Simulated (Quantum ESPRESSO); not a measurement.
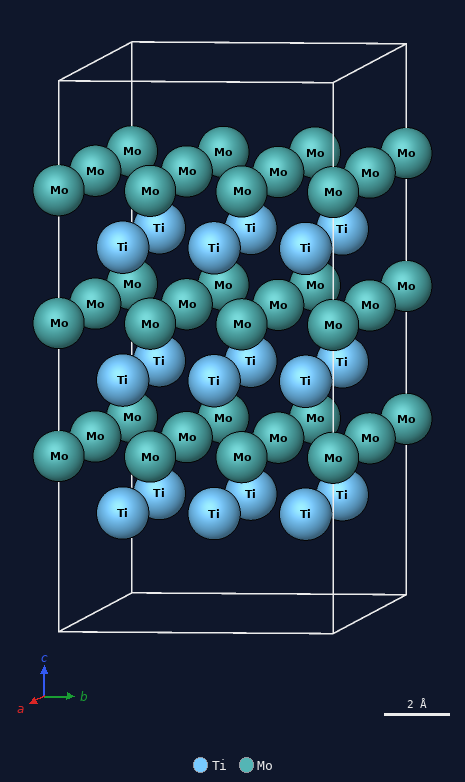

The structure as given in the input (spheres-only view of the 2 × 3 repeat of the cell, with the vacuum cut short, seen slightly off an axis). An atom can appear more than once, as a periodic image.

**Run report: TiMo, workfunction calculation (part 1 of 4)**

TiMo (slab, 6 atoms in the cell), computed with Kohn-Sham DFT of a periodic cell, PBE, PseudoDojo 0.4.1 SR PBE standard, no spin polarisation (Quantum ESPRESSO 7.5).

The structure derives from a Materials Project entry.

### Output
```
This program is part of the open-source Quantum ESPRESSO suite
     for quantum simulation of materials; please cite
         "P. Giannozzi et al., J. Phys.:Condens. Matter 21 395502 (2009);
         "P. Giannozzi et al., J. Phys.:Condens. Matter 29 465901 (2017);
         "P. Giannozzi et al., J. Chem. Phys. 152 154105 (2020);
          URL
     in publications or presentations arising from this work. More details at

     Presently no symmetry can be used with electric field

     K-points division:     npool     =       2
     Subspace diagonalization in iterative solution of the eigenvalue problem:
     a serial algorithm will be used

     G-vector sticks info
     --------------------
     sticks:   dense  smooth     PW     G-vecs:    dense   smooth      PW
     Sum         715     715    223               135373   135373   23431

     Using Slab Decomposition

     bravais-lattice index     =            0
     lattice parameter (alat)  =       8.0000  a.u.
     unit-cell volume          =    1301.0157 (a.u.)^3
     number of atoms/cell      =            6
     number of atomic types    =            2
     number of electrons       =        78.00
     number of Kohn-Sham states=           51
     kinetic-energy cutoff     =      84.0000  Ry
     charge density cutoff     =     336.0000  Ry
     scf convergence threshold =      6.0E-09
     mixing beta               =       0.3000
     number of iterations used =            8  local-TF  mixing
     Exchange-correlation= PBE
                           (   1   4   3   4   0   0   0)

     celldm(1)=   8.000000  celldm(2)=   0.000000  celldm(3)=   0.000000
     celldm(4)=   0.000000  celldm(5)=   0.000000  celldm(6)=   0.000000

     crystal axes: (cart. coord. in units of alat)
               a(1) = (   0.672741   0.000000   0.000000 )
               a(2) = (  -0.251488   0.623967   0.000000 )
               a(3) = (   0.000000   0.000000   6.053455 )

     reciprocal axes: (cart. coord. in units 2 pi/alat)
               b(1) = (  1.486456  0.599111 -0.000000 )
               b(2) = (  0.000000  1.602650  0.000000 )
               b(3) = (  0.000000 -0.000000  0.165195 )

     PseudoPot. # 1 for Ti read from file:
     Ti.upf
     Pseudo is Norm-conserving + core correction, Zval = 12.0
     Generated using ONCVPSP code by D. R. Hamann
     Using radial grid of 1586 points,  6 beta functions with:
                l(1) =   0
                l(2) =   0
                l(3) =   1
                l(4) =   1
                l(5) =   2
                l(6) =   2

     PseudoPot. # 2 for Mo read from file:
     Mo.upf
     Pseudo is Norm-conserving + core correction, Zval = 14.0
     Generated using ONCVPSP code by D. R. Hamann
     Using radial grid of 1640 points,  6 beta functions with:
                l(1) =   0
                l(2) =   0
                l(3) =   1
                l(4) =   1
                l(5) =   2
                l(6) =   2

     atomic species   valence    mass     pseudopotential
     Ti               12.00    47.86700     Ti( 1.00)
     Mo               14.00    95.95000     Mo( 1.00)

     No symmetry found

   Cartesian axes

     site n.     atom                  positions (alat units)
         1        Ti     tau(   1) = (   0.2106266   0.3119833   1.7716182  )
         2        Mo     tau(   2) = (   0.0000000   0.0000000   2.2736620  )
         3        Ti     tau(   3) = (   0.2106266   0.3119833   2.7757057  )
         4        Mo     tau(   4) = (   0.0000000   0.0000000   3.2777494  )
         5        Ti     tau(   5) = (   0.2106266   0.3119833   3.7797931  )
         6        Mo     tau(   6) = (   0.0000000   0.0000000   4.2818368  )

     number of k points=    52  Fermi-Dirac smearing, width (Ry)=  0.0037
                       cart. coord. in units 2pi/alat
        k(    1) = (   0.0000000   0.0000000   0.0000000), wk =   0.0200000
        k(    2) = (   0.0000000   0.1602650   0.0000000), wk =   0.0400000
        k(    3) = (   0.0000000   0.3205300   0.0000000), wk =   0.0400000
        k(    4) = (   0.0000000   0.4807949   0.0000000), wk =   0.0400000
        k(    5) = (   0.0000000   0.6410599   0.0000000), wk =   0.0400000
        k(    6) = (   0.0000000  -0.8013249   0.0000000), wk =   0.0200000
        k(    7) = (   0.1486456   0.0599111   0.0000000), wk =   0.0400000
        k(    8) = (   0.1486456   0.2201761   0.0000000), wk =   0.0400000
        k(    9) = (   0.1486456   0.3804411   0.0000000), wk =   0.0400000
        k(   10) = (   0.1486456   0.5407061   0.0000000), wk =   0.0400000
        k(   11) = (   0.1486456   0.7009711   0.0000000), wk =   0.0400000
        k(   12) = (   0.1486456  -0.7414138   0.0000000), wk =   0.0400000
        k(   13) = (   0.1486456  -0.5811488   0.0000000), wk =   0.0400000
        k(   14) = (   0.1486456  -0.4208838   0.0000000), wk =   0.0400000
        k(   15) = (   0.1486456  -0.2606188   0.0000000), wk =   0.0400000
        k(   16) = (   0.1486456  -0.1003538   0.0000000), wk =   0.0400000
        k(   17) = (   0.2972912   0.1198223   0.0000000), wk =   0.0400000
        k(   18) = (   0.2972912   0.2800873   0.0000000), wk =   0.0400000
        k(   19) = (   0.2972912   0.4403523   0.0000000), wk =   0.0400000
        k(   20) = (   0.2972912   0.6006172   0.0000000), wk =   0.0400000
        k(   21) = (   0.2972912   0.7608822   0.0000000), wk =   0.0400000
        k(   22) = (   0.2972912  -0.6815026   0.0000000), wk =   0.0400000
        k(   23) = (   0.2972912  -0.5212376   0.0000000), wk =   0.0400000
        k(   24) = (   0.2972912  -0.3609727   0.0000000), wk =   0.0400000
        k(   25) = (   0.2972912  -0.2007077   0.0000000), wk =   0.0400000
        k(   26) = (   0.2972912  -0.0404427   0.0000000), wk =   0.0400000
        k(   27) = (   0.4459368   0.1797334   0.0000000), wk =   0.0400000
        k(   28) = (   0.4459368   0.3399984   0.0000000), wk =   0.0400000
        k(   29) = (   0.4459368   0.5002634   0.0000000), wk =   0.0400000
        k(   30) = (   0.4459368   0.6605284   0.0000000), wk =   0.0400000
        k(   31) = (   0.4459368   0.8207934   0.0000000), wk =   0.0400000
        k(   32) = (   0.4459368  -0.6215915   0.0000000), wk =   0.0400000
        k(   33) = (   0.4459368  -0.4613265   0.0000000), wk =   0.0400000
        k(   34) = (   0.4459368  -0.3010615   0.0000000), wk =   0.0400000
        k(   35) = (   0.4459368  -0.1407965   0.0000000), wk =   0.0400000
        k(   36) = (   0.4459368   0.0194684   0.0000000), wk =   0.0400000
        k(   37) = (   0.5945825   0.2396446   0.0000000), wk =   0.0400000
        k(   38) = (   0.5945825   0.3999096   0.0000000), wk =   0.0400000
        k(   39) = (   0.5945825   0.5601745   0.0000000), wk =   0.0400000
        k(   40) = (   0.5945825   0.7204395   0.0000000), wk =   0.0400000
        k(   41) = (   0.5945825   0.8807045   0.0000000), wk =   0.0400000
        k(   42) = (   0.5945825  -0.5616803   0.0000000), wk =   0.0400000
        k(   43) = (   0.5945825  -0.4014154   0.0000000), wk =   0.0400000
        k(   44) = (   0.5945825  -0.2411504   0.0000000), wk =   0.0400000
        k(   45) = (   0.5945825  -0.0808854   0.0000000), wk =   0.0400000
        k(   46) = (   0.5945825   0.0793796   0.0000000), wk =   0.0400000
        k(   47) = (  -0.7432281  -0.2995557   0.0000000), wk =   0.0200000
        k(   48) = (  -0.7432281  -0.1392907   0.0000000), wk =   0.0400000
        k(   49) = (  -0.7432281   0.0209742   0.0000000), wk =   0.0400000
        k(   50) = (  -0.7432281   0.1812392   0.0000000), wk =   0.0400000
        k(   51) = (  -0.7432281   0.3415042   0.0000000), wk =   0.0400000
        k(   52) = (  -0.7432281  -1.1008806   0.0000000), wk =   0.0200000

     Dense  grid:   135373 G-vectors     FFT dimensions: (  32,  32, 288)

     Initial potential from superposition of free atoms

     starting charge      77.9909, renormalised to      78.0000

     negative rho (up, down):  2.187E-05 0.000E+00

     Adding external electric field

     Computed dipole along edir(3) :
        Dipole               -0.0023 Ry au,         -0.0059 Debye
        Dipole field         -0.0000 Ry au,

        Potential amp.        0.0021 Ry
        Total length         46.5390 bohr

     Starting wfcs are   60 randomized atomic wfcs

     Self-consistent Calculation

     iteration #  1     ecut=    84.00 Ry     beta= 0.30
     Davidson diagonalization with overlap
     ethr =  1.00E-02,  avg # of iterations =  2.9

     Adding external electric field

     Computed dipole along edir(3) :
        Dipole                0.0043 Ry au,          0.0108 Debye
        Dipole field          0.0000 Ry au,

        Potential amp.       -0.0038 Ry
        Total length         46.5390 bohr

     total energy              =    -777.60973247 Ry
     estimated scf accuracy    <      16.13416701 Ry

     iteration #  2     ecut=    84.00 Ry     beta= 0.30
     Davidson diagonalization with overlap
     ethr =  1.00E-02,  avg # of iterations =  1.0

     Adding external electric field

     Computed dipole along edir(3) :
        Dipole                0.0028 Ry au,          0.0070 Debye
        Dipole field          0.0000 Ry au,

        Potential amp.       -0.0025 Ry
        Total length         46.5390 bohr

     total energy              =    -777.64923756 Ry
     estimated scf accuracy    <       2.36939375 Ry

     iteration #  3     ecut=    84.00 Ry     beta= 0.30
     Davidson diagonalization with overlap
     ethr =  3.04E-03,  avg # of iterations =  1.3

     Adding external electric field

     Computed dipole along edir(3) :
        Dipole               -0.0111 Ry au,         -0.0282 Debye
        Dipole field         -0.0001 Ry au,

        Potential amp.        0.0100 Ry
        Total length         46.5390 bohr

     total energy              =    -777.62078330 Ry
     estimated scf accuracy    <       0.45999069 Ry

     iteration #  4     ecut=    84.00 Ry     beta= 0.30
     Davidson diagonalization with overlap
     ethr =  5.90E-04,  avg # of iterations =  5.8

     Adding external electric field

     Computed dipole along edir(3) :
        Dipole               -0.0172 Ry au,         -0.0437 Debye
        Dipole field         -0.0002 Ry au,

        Potential amp.        0.0155 Ry
        Total length         46.5390 bohr

     total energy              =    -777.66738845 Ry
     estimated scf accuracy    <       0.14970409 Ry

     iteration #  5     ecut=    84.00 Ry     beta= 0.30
     Davidson diagonalization with overlap
     ethr =  1.92E-04,  avg # of iterations =  4.4

     Adding external electric field

     Computed dipole along edir(3) :
        Dipole               -0.0169 Ry au,         -0.0430 Debye
        Dipole field         -0.0002 Ry au,

        Potential amp.        0.0152 Ry
        Total length         46.5390 bohr

     total energy              =    -777.67691966 Ry
     estimated scf accuracy    <       0.12567343 Ry

     iteration #  6     ecut=    84.00 Ry     beta= 0.30
     Davidson diagonalization with overlap
     ethr =  1.61E-04,  avg # of iterations =  1.6

     Adding external electric field

     Computed dipole along edir(3) :
        Dipole               -0.0265 Ry au,         -0.0673 Debye
        Dipole field         -0.0003 Ry au,

        Potential amp.        0.0238 Ry
        Total length         46.5390 bohr

     total energy              =    -777.67213084 Ry
     estimated scf accuracy    <       0.05598501 Ry

     iteration #  7     ecut=    84.00 Ry     beta= 0.30
     Davidson diagonalization with overlap
     ethr =  7.18E-05,  avg # of iterations =  3.8

     Adding external electric field

     Computed dipole along edir(3) :
        Dipole               -0.0367 Ry au,         -0.0932 Debye
        Dipole field         -0.0004 Ry au,

        Potential amp.        0.0330 Ry
        Total length         46.5390 bohr

     total energy              =    -777.67375022 Ry
     estimated scf accuracy    <       0.05621425 Ry

     iteration #  8     ecut=    84.00 Ry     beta= 0.30
     Davidson diagonalization with overlap
     ethr =  7.18E-05,  avg # of iterations =  1.1

     Adding external electric field

     Computed dipole along edir(3) :
        Dipole               -0.0480 Ry au,         -0.1221 Debye
        Dipole field         -0.0005 Ry au,

        Potential amp.        0.0432 Ry
        Total length         46.5390 bohr

     total energy              =    -777.67162111 Ry
     estimated scf accuracy    <       0.02658775 Ry

     iteration #  9     ecut=    84.00 Ry     beta= 0.30
     Davidson diagonalization with overlap
     ethr =  3.41E-05,  avg # of iterations =  3.5

     Adding external electric field

     Computed dipole along edir(3) :
        Dipole               -0.0568 Ry au,         -0.1444 Debye
        Dipole field         -0.0005 Ry au,

        Potential amp.        0.0511 Ry
        Total length         46.5390 bohr

     total energy              =    -777.67155792 Ry
     estimated scf accuracy    <       0.01196300 Ry

     iteration # 10     ecut=    84.00 Ry     beta= 0.30
     Davidson diagonalization with overlap
     ethr =  1.53E-05,  avg # of iterations =  5.6

     negative rho (up, down):  3.628E-04 0.000E+00

     Adding external electric field

     Computed dipole along edir(3) :
        Dipole               -0.0686 Ry au,         -0.1744 Debye
        Dipole field         -0.0007 Ry au,

        Potential amp.        0.0617 Ry
        Total length         46.5390 bohr

     total energy              =    -777.67027861 Ry
     estimated scf accuracy    <       0.01234536 Ry

     iteration # 11     ecut=    84.00 Ry     beta= 0.30
     Davidson diagonalization with overlap
     ethr =  1.53E-05,  avg # of iterations =  4.4

     negative rho (up, down):  3.359E-05 0.000E+00

     Adding external electric field

     Computed dipole along edir(3) :
        Dipole               -0.0657 Ry au,         -0.1669 Debye
        Dipole field         -0.0006 Ry au,

        Potential amp.        0.0590 Ry
        Total length         46.5390 bohr

     total energy              =    -777.67035384 Ry
     estimated scf accuracy    <       0.04281810 Ry

     iteration # 12     ecut=    84.00 Ry     beta= 0.30
     Davidson diagonalization with overlap
     ethr =  1.53E-05,  avg # of iterations =  1.1

     negative rho (up, down):  8.124E-04 0.000E+00

     Adding external electric field

     Computed dipole along edir(3) :
        Dipole               -0.0570 Ry au,         -0.1448 Debye
        Dipole field         -0.0006 Ry au,

        Potential amp.        0.0512 Ry
        Total length         46.5390 bohr

     total energy              =    -777.67069245 Ry
     estimated scf accuracy    <       0.00675929 Ry

     iteration # 13     ecut=    84.00 Ry     beta= 0.30
     Davidson diagonalization with overlap
     ethr =  8.67E-06,  avg # of iterations =  1.8

     negative rho (up, down):  8.622E-04 0.000E+00

     Adding external electric field

     Computed dipole along edir(3) :
        Dipole               -0.0558 Ry au,         -0.1418 Debye
        Dipole field         -0.0005 Ry au,

        Potential amp.        0.0502 Ry
        Total length         46.5390 bohr

     total energy              =    -777.67081088 Ry
     estimated scf accuracy    <       0.02812963 Ry

     iteration # 14     ecut=    84.00 Ry     beta= 0.30
     Davidson diagonalization with overlap
     ethr =  8.67E-06,  avg # of iterations =  1.0

     negative rho (up, down):  8.973E-05 0.000E+00

     Adding external electric field

     Computed dipole along edir(3) :
        Dipole               -0.0379 Ry au,         -0.0963 Debye
        Dipole field         -0.0004 Ry au,

        Potential amp.        0.0340 Ry
        Total length         46.5390 bohr

     total energy              =    -777.67088802 Ry
     estimated scf accuracy    <       0.01222790 Ry

     iteration # 15     ecut=    84.00 Ry     beta= 0.30
     Davidson diagonalization with overlap
     ethr =  8.67E-06,  avg # of iterations =  1.0

     Adding external electric field

     Computed dipole along edir(3) :
        Dipole               -0.0354 Ry au,         -0.0899 Debye
        Dipole field         -0.0003 Ry au,

        Potential amp.        0.0318 Ry
        Total length         46.5390 bohr

     total energy              =    -777.67095018 Ry
     estimated scf accuracy    <       0.01140841 Ry

     iteration # 16     ecut=    84.00 Ry     beta= 0.30
     Davidson diagonalization with overlap
     ethr =  8.67E-06,  avg # of iterations =  1.0

     Adding external electric field

     Computed dipole along edir(3) :
        Dipole               -0.0258 Ry au,         -0.0656 Debye
        Dipole field         -0.0002 Ry au,

        Potential amp.        0.0232 Ry
        Total length         46.5390 bohr

     total energy              =    -777.67094731 Ry
     estimated scf accuracy    <       0.00786035 Ry

     iteration # 17     ecut=    84.00 Ry     beta= 0.30
     Davidson diagonalization with overlap
     ethr =  8.67E-06,  avg # of iterations =  1.0

     negative rho (up, down):  6.978E-05 0.000E+00

     Adding external electric field

     Computed dipole along edir(3) :
        Dipole               -0.0238 Ry au,         -0.0605 Debye
        Dipole field         -0.0002 Ry au,

        Potential amp.        0.0214 Ry
        Total length         46.5390 bohr

     total energy              =    -777.67095596 Ry
     estimated scf accuracy    <       0.00213659 Ry

     iteration # 18     ecut=    84.00 Ry     beta= 0.30
     Davidson diagonalization with overlap
     c_bands:  1 eigenvalues not converged
     c_bands:  1 eigenvalues not converged
     c_bands:  1 eigenvalues not converged
     ethr =  2.74E-06,  avg # of iterations =  4.4

     negative rho (up, down):  3.135E-04 0.000E+00

     Adding external electric field

     Computed dipole along edir(3) :
        Dipole               -0.0266 Ry au,         -0.0677 Debye
        Dipole field         -0.0003 Ry au,

        Potential amp.        0.0239 Ry
        Total length         46.5390 bohr

     total energy              =    -777.67097109 Ry
     estimated scf accuracy    <       0.00159142 Ry

     iteration # 19     ecut=    84.00 Ry     beta= 0.30
     Davidson diagonalization with overlap
     c_bands:  2 eigenvalues not converged
     c_bands:  1 eigenvalues not converged
     ethr =  2.04E-06,  avg # of iterations =  2.3

     negative rho (up, down):  5.113E-05 0.000E+00

     Adding external electric field

     Computed dipole along edir(3) :
        Dipole               -0.0290 Ry au,         -0.0737 Debye
        Dipole field         -0.0003 Ry au,

        Potential amp.        0.0261 Ry
        Total length         46.5390 bohr

     total energy              =    -777.67099666 Ry
     estimated scf accuracy    <       0.00007355 Ry

     iteration # 20     ecut=    84.00 Ry     beta= 0.30
     Davidson diagonalization with overlap
     c_bands:  1 eigenvalues not converged
     c_bands:  1 eigenvalues not converged
     ethr =  9.43E-08,  avg # of iterations =  5.8

     negative rho (up, down):  3.565E-05 0.000E+00

     Adding external electric field

     Computed dipole along edir(3) :
        Dipole               -0.0312 Ry au,         -0.0793 Debye
        Dipole field         -0.0003 Ry au,

        Potential amp.        0.0280 Ry
        Total length         46.5390 bohr

     total energy              =    -777.67100926 Ry
     estimated scf accuracy    <       0.00041273 Ry

     iteration # 21     ecut=    84.00 Ry     beta= 0.30
     Davidson diagonalization with overlap
     ethr =  9.43E-08,  avg # of iterations =  1.2

     negative rho (up, down):  6.263E-08 0.000E+00

     Adding external electric field
```

The Quantum ESPRESSO run behind this needed 14 min on 2 MPI ranks of Arm Neoverse V2. The host was shared with other jobs, which can slow a run.
